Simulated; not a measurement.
# Magnetic order in a calculation of ZrVF₆

ZrVF₆ (space group Fm3̄m, No. 225). Collinear spins, LDA+U. Arrows show the moments; their direction in space is only a way to draw them. Other atoms are drawn small. Thin lines mark a cell that repeats in the calculation.

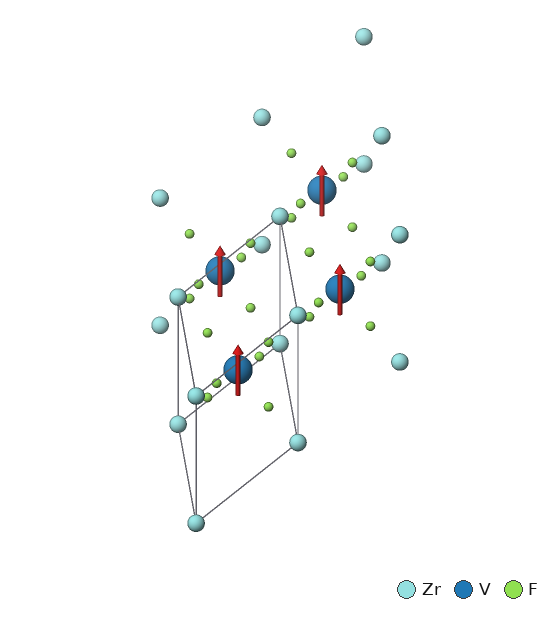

The V atoms carry 2.21 μB each, as the program attributes them to the atoms. The cell that ran holds one such atom, so the moments of all V atoms are parallel by construction. Whether this order is the lowest in energy takes runs of other orders to tell.

Run time: 6 s on 4 threads of Arm Neoverse V1, shared host (SCF, LDA+U, spin-polarised, ZrVF6, 8 atoms, k-mesh 6×6×6, cutoff 420 eV).
